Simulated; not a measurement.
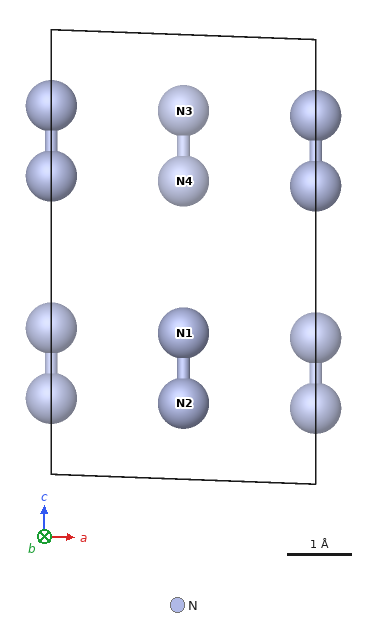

The structure (ball-and-stick view of the cell 2 times as large as that of the calculation, set on its symmetry axes, along the b axis; atoms are numbered from 1 in the order of the input). Near neighbours in the crystal (not all of them lie inside the picture): N has 1 N at 1.11 Å.

# N: single-point calculation

- system: N (C2/c, 4 atoms in the cell)
- method: DFT PBEsol, scalar-relativistic, plane waves, PAW, no spin polarisation

The structure derives from a Materials Project entry. It belongs to a series of runs on one base structure; here: strain +0.0375 x Voigt [0, 0, 0, 0, 1, 0], atoms carried along. Figures and captions count atoms from 1; the log counts them from 0 in places.

Input
```yaml
crystal:
  lattice:
    - [4.1672328106, 0.0, 0.0781356152]
    - [-2.0836164053, 3.6089294775, -0.0390678076]
    - [0.1313625658, 0.0, 7.00600351]
  atoms:
    - { symbol: "N", position: [0.3333333333, 0.6666666667, 0.32893004] }
    - { symbol: "N", position: [0.3333333333, 0.6666666667, 0.17106996] }
    - { symbol: "N", position: [0.6666666667, 0.3333333333, 0.82893004] }
    - { symbol: "N", position: [0.6666666667, 0.3333333333, 0.67106996] }
basis:
  ecutwfc: 420
kpoints:
  mp_grid: { grid: [6, 6, 4] }
hamiltonian:
  xc: pbesol
scf:
  occupations: { method: gaussian, width: 0.05 }
output:
  forces: true
  stress: true
  eigenvalues: true
```

Machine: 1 thread of an x86-64 CPU, shared host.

Run as:
```bash
dft run input.yaml --threads 1 --pin off --max-ram 1228MiB --backend cpu --events-out ev --progress --plain --runs-dir out
```

Output
```
Engine: dft, x86_64-unknown-linux-gnu
Pseudopotentials: kind: paw
Pseudopotential: N, paw, valence charge 5, recommended cutoff 420 eV (normal), N.paw
Functional definition: PBEsol
  exchange = pbesol_x
  correlation = pbesol_c
Crystal: 4 atoms, lattice volume = 105.328 Å³
Basis set: ecut = 420 eV, 2031 PW (Γ), exchange–correlation on 60×60×96 points (8 copies of the dense FFT grid, shifted against one another)
Bands: 14, of which v1, the nominal top of the filled ones, is band 10 counted from 1 (9 counted from 0)
Symmetry: 4 space group operations
Space group: C2/c (ITA 15), of the structure as read, at distance tolerance 4.7e-5 Å
k-points: 47 of 144
Non-local potential: N, projectors of the file, l = 0: 2, l = 1: 2, l = 2: 1
PAW form: soft (Blöchl's): semilocal exchange-correlation on the pseudo side does not see the compensation charge
PAW frozen core: N, regenerated for the run's functional, and the local potential with it (the file was generated under x = pbe(κ = 0.804, μ = 0.2195149727645171), c = pbe(β = 0.06672455060314922))
PAW one-centre angular grid: N, 110 points (default); XC on 64 Gauss nodes
Initial density: superposition of atomic densities (neutral atoms: chi_scale 0, normalization atom), corrected by the library's trained network
Initial wavefunctions: pseudopotential atomic-orbital guess
Functional: x = pbesol(κ = 0.804, μ = 0.12345679012345678), c = pbesol(β = 0.046)
SCF iter   1: F=—  HF=-1513.893876 eV  |F-HF|=—  |Δ(HF+E_count)|=         —  Δρ=6.85e-3  dr2=4.50e-2  ethr=1.77e-3  ⟨swp⟩=4.4  Hψ=3487  notcnv=0
preconditioner: auto → Resta (q_TF=auto, 2.068 Å⁻¹)  ε∞=2.6  [insulator: Δε(μ)=6.980 eV  Ē_g=12.950 eV  σ=0.050 eV  W_gap=1.00  n_scr=22 (ndim 8)  ℏωp=16.2 eV  f_vac=0.375  D(μ)=0.00/eV (n_scr^D=0)  ε∞_Penn≈2.6  vacuum switching on, ρ_ref=1.2e-2 e/Å³]
SCF iter   2: F=—  HF=-1513.891489 eV  |F-HF|=—  |Δ(HF+E_count)|=   2.39e-3  Δρ=2.24e-3  dr2=5.35e-3  ethr=2.25e-4  ⟨swp⟩=3.0  Hψ=1600  notcnv=0
SCF iter   3: F=—  HF=-1513.893714 eV  |F-HF|=—  |Δ(HF+E_count)|=   2.22e-3  Δρ=6.01e-4  dr2=2.86e-4  ethr=2.67e-5  ⟨swp⟩=2.0  Hψ=1222  notcnv=0
SCF iter   4: F=—  HF=-1513.893986 eV  |F-HF|=—  |Δ(HF+E_count)|=   2.72e-4  Δρ=4.67e-5  dr2=1.61e-6  ethr=1.43e-6  ⟨swp⟩=2.6  Hψ=1059  notcnv=0
SCF iter   5: F=—  HF=-1513.893888 eV  |F-HF|=—  |Δ(HF+E_count)|=   9.71e-5  Δρ=1.10e-5  dr2=3.34e-8  ethr=8.04e-9  ⟨swp⟩=2.0  Hψ=1128  notcnv=0
SCF iter   6: F=-1513.893889 eV  HF=-1513.893889 eV  |F-HF|=1.28e-10  |Δ(HF+E_count)|=   1.03e-7  Δρ=8.25e-7  dr2=4.48e-10  ethr=1.67e-10  ⟨swp⟩=2.9  Hψ=2584  notcnv=0
SCF 1 converged in 6 iterations: F = -1513.893889 eV  dr2 = 4.48e-10
  greatest PAW one-centre occupation: 0.855 electrons in one spin orbital (limit 2), on the N atom at site 3 (counted from 0), in its partial waves of l = 0
```

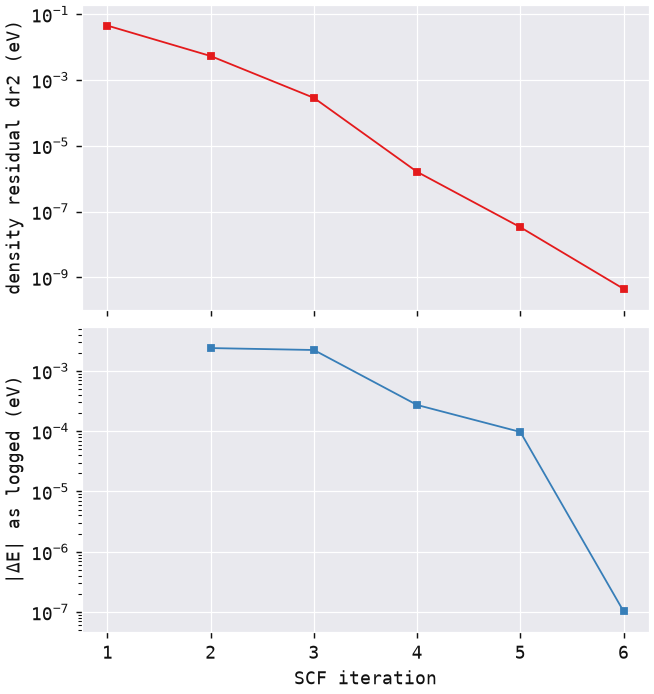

Convergence of the self-consistent field: density residual dr2 and size of the energy change against the SCF iteration. The residual falls at every step.

```
SCF converged after 6 iterations
Free energy (F): -1513.893889 eV
Harris-Foulkes:  -1513.893889 eV  (|F-HF|=1.28e-10)
Internal energy: -1513.893889 eV  (E = F + TS)
E sigma→0 (E₀):  -1513.893889 eV
Fermi energy:    -2.415373 eV
--- Per-component energies (eV) ---
  E_band       = -222.967890
  E_kinetic    = 499.352677
  E_local      = -1580.820025  (includes V_loc(G=0)·N_el)
  E_nonlocal   = 192.343933
  E_hartree    = 515.687396
  E_xc         = -226.574529
  E_vxc        = -288.039683  (∫ρ·V_xc dr)
  E_paw        = -490.081723  (= ΣΔE_a)
  E_vpaw       = -77.179242  (= ΣTr[D̂ρ^β])
  E_aug_tail   = 0.000330  (compensation charges beyond the density's cutoff)
  E_ewald      = -423.914344
  E_core_change = 0.112395  (= ΣΔE_core)
  E_smearing   = -0.000000  (= −TS)
  E_closure    = 0.000000  (closes the sum)
  Σ components = -1513.893889   (vs F -1513.893889, Δ=0.00e0)
--- Forces (eV/Å), atoms counted from 1 ---
  atom   1  N     -0.00885013     0.00036246    -0.86223633
  atom   2  N      0.00885013     0.00036246     0.86223633
  atom   3  N     -0.00885013    -0.00036246    -0.86223633
  atom   4  N      0.00885013    -0.00036246     0.86223633
  max |Σ_I F_I| component: 1.73e-18 eV/Å
--- Stress (GPa, compression-positive) ---
        0.173923       0.000000      -0.075061
        0.000000       0.173399       0.000000
       -0.075061       0.000000      -2.678731
  P = ⅓ Tr σ = -0.7771 GPa (-7.771 kbar)
--- Band table (eV; the first three rows and the last of 47) ---
  k-point 0: bands = ["-24.2407", "-24.2147", "-10.0470", "-9.3067", "-7.6799", "-7.6796", "-7.5808", "-7.5799", "-7.0164", "-5.9231", "1.8063", "1.8096", "2.2759", "2.2780"]
  k-point 1: bands = ["-24.2369", "-24.2185", "-9.9625", "-9.4506", "-7.6665", "-7.6658", "-7.5950", "-7.5949", "-6.8215", "-6.0603", "1.8696", "1.8728", "2.2035", "2.2057"]
  k-point 2: bands = ["-24.2277", "-24.2277", "-9.7335", "-9.7335", "-7.6395", "-7.6395", "-7.6224", "-7.6224", "-6.4151", "-6.4151", "2.0057", "2.0057", "2.0612", "2.0612"]
  k-point 46: bands = ["-24.2174", "-24.2095", "-9.7339", "-9.5351", "-7.9127", "-7.8452", "-7.7691", "-7.6756", "-6.4626", "-6.1927", "1.3273", "1.6415", "1.8360", "2.1655"]
```

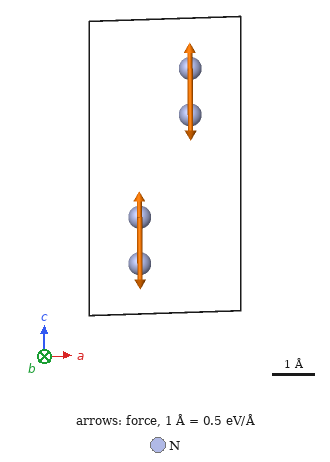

Forces on the atoms as orange arrows (ball-and-stick view of the cell of the calculation, along the b axis; atoms are numbered from 1 in the order of the input). The largest act on all 4 N atoms (0.86 eV/Å). The geometry is not a stationary point of this energy.

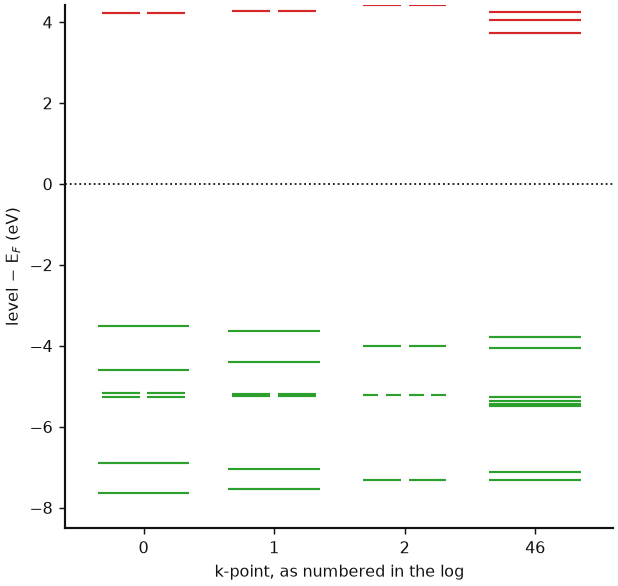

Kohn–Sham levels near the Fermi level (dotted) at the few k-points that the log prints; levels within 0.02 eV of each other stand side by side. Among these points the highest filled and lowest empty levels are 7.25 eV apart; the gap on the full mesh, 7.02 eV, has an edge at a point that isn't printed.

Key numbers

| quantity | value |
| --- | --- |
| outcome | converged |
| space group (tolerance 0.01 Å) | C2/c (15) |
| electrons treated | 20 |
| free energy | −1513.8939 eV |
| Fermi energy | −2.415 eV |
| gap on the k-point mesh | 7.02 eV |
| pressure | −0.78 GPa |
| largest force (length of the vector) | 0.862 eV/Å |
| wall time | 1.6 s |
| peak memory | 0.41 GiB |
